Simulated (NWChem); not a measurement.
## Single-point calculation of CH5FOSi (part 1 of 4)

CH5FOSi, SMILES CO[SiH2]F, computed with M06-L/6-31G, RKS, COSMO solvent benzene (NWChem 7.3.0).

The geometry comes from this level: PBE0-D4/def2-TZVP.

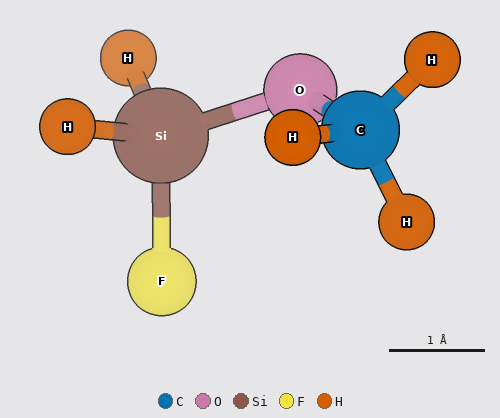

*The input geometry (ball-and-stick view, seen at a tilt).*

Bond lengths as drawn: C–H 1.09 to 1.10 Å, C–O 1.41 Å, F–Si 1.60 Å, H–Si 1.47 to 1.48 Å and O–Si 1.62 Å.

**Summary**

- outcome: converged
- total energy: −505.589839 hartree
- solvation energy: −0.004516 hartree
- basis functions: 50
- HOMO: −7.25 eV
- LUMO: 0.93 eV
- dipole moment: 2.23 D
- hardware: 1 thread of Intel Xeon (Sapphire Rapids), 16 GiB of memory available, shared host
- wall time: 16 s
- peak memory: 0.12 GiB

**Input file**
```
start ch5fosi
title "CH5FOSi M06-L"
memory 2200 mb

geometry noautoz
   C     -0.280200     1.150700    -0.688400
   O     -0.743600    -0.064200    -0.138000
   Si     0.168900    -1.127700     0.679900
   F      1.202000    -1.865200    -0.290100
   H      0.189600     0.979000    -1.660800
   H     -1.135900     1.813600    -0.823000
   H      0.443400     1.643500    -0.029000
   H     -0.748200    -2.141700     1.231900
   H      0.992400    -0.434200     1.700300
end

basis cartesian
   * library 6-31G
end

cosmo
   solvent benzene
end

dft
   xc m06-l
   mult 1
   grid medium
   convergence energy 1e-07
   direct
   mulliken
   print medium
end

esp
   restrain
   range 0.4
   spacing 0.035
   recalculate
end

task dft energy
task esp
```

Launch command:
```bash
nwchem ch5fosi.nw > ch5fosi.out
```

**Output**
```
Northwest Computational Chemistry Package (NWChem) 7.3.0
             --------------------------------------------------------

           Job information
           ---------------

    nwchem branch   = 7.3.0
    use scalapack   = T
    input           = ch5fosi.nw
    prefix          = ch5fosi.
    data base       = ./ch5fosi.db
    status          = startup
    nproc           =        1

           Memory information
           ------------------

    heap     =     72089596 doubles =      550.0 Mbytes
    stack    =     72089601 doubles =      550.0 Mbytes
    global   =    144179200 doubles =     1100.0 Mbytes (distinct from heap & stack)
    total    =    288358397 doubles =     2200.0 Mbytes
    verify   = yes
    hardfail = no

           Directory information
           ---------------------

  0 permanent = .
  0 scratch   = .

                                NWChem Input Module
                                -------------------

                                   CH5FOSi M06-L
                                   -------------

 Scaling coordinates for geometry "geometry" by  1.889725989
 (inverse scale =  0.529177249)

 C1  symmetry detected

                             Geometry "geometry" -> ""
                             -------------------------

 Output coordinates in angstroms (scale by  1.889725989 to convert to a.u.)

  No.       Tag          Charge          X              Y              Z
 ---- ---------------- ---------- -------------- -------------- --------------
    1 C                    6.0000     0.50984491     1.84834543     0.16133904
    2 O                    8.0000    -0.32690111     0.87560805    -0.42798245
    3 Si                  14.0000    -0.52633057    -0.63951296     0.11725617
    4 F                    9.0000     0.79128504    -1.51259220    -0.11452734
    5 H                    1.0000     1.54481529     1.71584502    -0.16582244
    6 H                    1.0000     0.16418196     2.83349450    -0.15453195
    7 H                    1.0000     0.47689127     1.80070099     1.25582578
    8 H                    1.0000    -1.61902059    -1.23710299    -0.67197579
    9 H                    1.0000    -0.76366590    -0.64136327     1.58148948

      Atomic Mass
      -----------

      C                 12.000000
      O                 15.994910
      Si                27.976930
      F                 18.998400
      H                  1.007825

 Effective nuclear repulsion energy (a.u.)     182.2719877534

            Nuclear Dipole moment (a.u.)
            ----------------------------
        X                 Y               Z
 ---------------- ---------------- ----------------
     0.0000000000     0.0000000000     0.0000000000

            XYZ format geometry
            -------------------
     9
 geometry
 C                     0.50984491     1.84834543     0.16133904
 O                    -0.32690111     0.87560805    -0.42798245
 Si                   -0.52633057    -0.63951296     0.11725617
 F                     0.79128504    -1.51259220    -0.11452734
 H                     1.54481529     1.71584502    -0.16582244
 H                     0.16418196     2.83349450    -0.15453195
 H                     0.47689127     1.80070099     1.25582578
 H                    -1.61902059    -1.23710299    -0.67197579
 H                    -0.76366590    -0.64136327     1.58148948

 ==============================================================================
                                internuclear distances
 ------------------------------------------------------------------------------
       center one      |      center two      | atomic units |  angstroms
 ------------------------------------------------------------------------------
    2 O                |   1 C                |     2.66824  |     1.41197
    3 Si               |   2 O                |     3.06616  |     1.62254
    4 F                |   3 Si               |     3.01889  |     1.59753
    5 H                |   1 C                |     2.06643  |     1.09351
    6 H                |   1 C                |     2.06125  |     1.09077
    7 H                |   1 C                |     2.07118  |     1.09602
    8 H                |   3 Si               |     2.78629  |     1.47444
    9 H                |   3 Si               |     2.80311  |     1.48334
 ------------------------------------------------------------------------------
                         number of included internuclear distances:          8
 ==============================================================================

 ==============================================================================
                                 internuclear angles
 ------------------------------------------------------------------------------
        center 1       |       center 2       |       center 3       |  degrees
 ------------------------------------------------------------------------------
    2 O                |   1 C                |   5 H                |   110.64
    2 O                |   1 C                |   6 H                |   108.27
    2 O                |   1 C                |   7 H                |   111.66
    5 H                |   1 C                |   6 H                |   108.83
    5 H                |   1 C                |   7 H                |   108.78
    6 H                |   1 C                |   7 H                |   108.60
    1 C                |   2 O                |   3 Si               |   125.16
    2 O                |   3 Si               |   4 F                |   111.11
    2 O                |   3 Si               |   8 H                |   106.84
    2 O                |   3 Si               |   9 H                |   110.64
    4 F                |   3 Si               |   8 H                |   108.18
    4 F                |   3 Si               |   9 H                |   105.93
    8 H                |   3 Si               |   9 H                |   114.16
 ------------------------------------------------------------------------------
                            number of included internuclear angles:         13
 ==============================================================================

 Summary of "ao basis" -> "" (cartesian)
 ------------------------------------------------------------------------------
       Tag                 Description            Shells   Functions and Types
 ---------------- ------------------------------  ------  ---------------------
 *                           6-31G                    on all atoms

                                 NWChem DFT Module
                                 -----------------

                                   CH5FOSi M06-L

                      Basis "ao basis" -> "ao basis" (cartesian)
                      -----
  [basis functions not shown]

 Summary of "ao basis" -> "ao basis" (cartesian)
 ------------------------------------------------------------------------------
       Tag                 Description            Shells   Functions and Types
 ---------------- ------------------------------  ------  ---------------------
 C                           6-31G                   5        9   3s2p
 O                           6-31G                   5        9   3s2p
 Si                          6-31G                   7       13   4s3p
 F                           6-31G                   5        9   3s2p
 H                           6-31G                   2        2   2s

 Summary of "ao basis" -> "ao basis" (cartesian)
 ------------------------------------------------------------------------------
       Tag                 Description            Shells   Functions and Types
 ---------------- ------------------------------  ------  ---------------------
 C                           6-31G                   5        9   3s2p
 O                           6-31G                   5        9   3s2p
 Si                          6-31G                   7       13   4s3p
 F                           6-31G                   5        9   3s2p
 H                           6-31G                   2        2   2s

 in cosmo_initialize ...
 calling solv_data for solv:benzene

 solvent parameters
 solvname_short: benzene
 solvname_long:  benzene
 dielec:        2.2706

          ---------------
          -cosmo- solvent
          ---------------
 Cosmo: York-Karplus, doi: 10.1021/jp992097l
 dielectric constant -eps-     =   2.27
 screen = (eps-1)/(eps    )    =   0.55959
 surface charge correction     = lagrangian

   van der Waals surface
 --------------------------

 ---------- ATOMIC COORDINATES (A.U.) ------------ VDWR(ANG.) --
     1    0.96346717    3.49286639    0.30488658     2.000
     2   -0.61775352    1.65465928   -0.80876956     1.720
     3   -0.99462056   -1.20850425    0.22158203     2.457
     4    1.49531191   -2.85838479   -0.21642530     1.720
     5    2.91927760    3.24247692   -0.31335898     1.300
     6    0.31025891    5.35452820   -0.29202305     1.300
     7    0.90119382    3.40283145    2.37316662     1.300
     8   -3.05950528   -2.33778567   -1.26985012     1.300
     9   -1.44311930   -1.21200085    2.98858176     1.300
 number of segments per atom =         32
 number of   points per atom =         32
 atom (   nspa,  nppa )
 ----------------------
    1 (     16,     0 )       0
    2 (     10,     0 )       0
    3 (     21,     0 )       0
    4 (     18,     0 )       0
    5 (     13,     0 )       0
    6 (     14,     0 )       0
    7 (     15,     0 )       0
    8 (     13,     0 )       0
    9 (     14,     0 )       0
 number of -cosmo- surface points =      134
 molecular surface =    109.703 angstrom**2
 molecular volume  =     97.100 angstrom**3
 G(cav/disp)       =      1.409 kcal/mol
 -lineq- algorithm             =   0
 -bem- low  level              =   2
 -bem- from -octahedral-
 gaussian surface charge width =   4.50000
 degree of switching           =   1.00000
 switching function tolerance  =   0.00010
 atomic radii =
 --------------
    1  6.000  2.000
    2  8.000  1.720
    3 14.000  2.457
    4  9.000  1.720
    5  1.000  1.300
    6  1.000  1.300
    7  1.000  1.300
    8  1.000  1.300
    9  1.000  1.300
 ...... end of -cosmo- initialization ......

  Caching 1-el integrals

            General Information
            -------------------
          SCF calculation type: DFT
          Wavefunction type:  closed shell.
          No. of atoms     :     9
          No. of electrons :    42
           Alpha electrons :    21
            Beta electrons :    21
          Charge           :     0
          Spin multiplicity:     1
          Use of symmetry is: off; symmetry adaption is: off
          Maximum number of iterations:  50
          This is a Direct SCF calculation.
          AO basis - number of functions:    50
                     number of shells:    32
          Convergence on energy requested:  1.00D-07
          Convergence on density requested:  1.00D-05
          Convergence on gradient requested:  5.00D-04

              XC Information
              --------------
                        M06-L Method XC Functional
                         M06-L Exchange Functional  1.000
                       M06-L Correlation Potential  1.000

             Grid Information
             ----------------
          Grid used for XC integration:  medium
          Radial quadrature: Mura-Knowles
          Angular quadrature: Lebedev.
          Tag              B.-S. Rad. Rad. Pts. Rad. Cut. Ang. Pts.
          ---              ---------- --------- --------- ---------
          C                   0.70       49          10.0       434
          O                   0.60       49           8.0       434
          Si                  1.10       88          10.0       590
          F                   0.50       49          11.0       434
          H                   0.35       45          11.0       434
          Grid pruning is: on
          Number of quadrature shells:   460
          Spatial weights used:  Erf1

          Convergence Information
          -----------------------
          Convergence aids based upon iterative change in
          total energy or number of iterations.
          Levelshifting, if invoked, occurs when the
          HOMO/LUMO gap drops below (HL_TOL):  1.00D-02
          DIIS, if invoked, will attempt to extrapolate
          using up to (NFOCK): 10 stored Fock matrices.

                    Damping( 0%)  Levelshifting(0.5)       DIIS
                  --------------- ------------------- ---------------
          dE  on:    start            ASAP                start
          dE off:    2 iters         50 iters            50 iters

      Screening Tolerance Information
      -------------------------------
          Density screening/tol_rho:  1.00D-10
          AO Gaussian exp screening on grid/accAOfunc:  16
          CD Gaussian exp screening on grid/accCDfunc:  20
          XC Gaussian exp screening on grid/accXCfunc:  20
          Schwarz screening/accCoul:  1.00D-08

      Superposition of Atomic Density Guess
      -------------------------------------

 Sum of atomic energies:        -503.09540862

      Non-variational initial energy
      ------------------------------

 Total energy =    -504.549765
 1-e energy   =   -1058.088065
 2-e energy   =     371.266312
 HOMO         =      -0.380198
 LUMO         =       0.087528

   Time after variat. SCF:      0.2

     ---------------------------------------------
      Total Density - Mulliken Population Analysis
     ---------------------------------------------

    Atom       Charge   Shell Charges
 -----------   ------   -------------------------------------------------------
    1 C    6     6.13   2.00  0.70  1.84  0.64  0.95
    2 O    8     9.00   2.00  0.92  3.11  0.93  2.04
    3 Si  14    12.47   2.00  2.00  5.97  0.88  1.19  0.23  0.20
    4 F    9     9.68   2.00  0.95  3.49  1.01  2.23
    5 H    1     0.81   0.49  0.32
    6 H    1     0.81   0.49  0.32
    7 H    1     0.82   0.49  0.33
    8 H    1     1.14   0.48  0.65
    9 H    1     1.15   0.48  0.67
   Time prior to 1st pass:      0.2

 Grid_pts file          = ./ch5fosi.gridpts.0
 Record size in doubles =  12289        No. of grid_pts per rec  =   3070
 Max. records in memory =     99        Max. recs in file   = *********

           Memory utilization after 1st SCF pass:
           Heap Space remaining (MW):       37.31            37314860
          Stack Space remaining (MW):       72.09            72089084
```
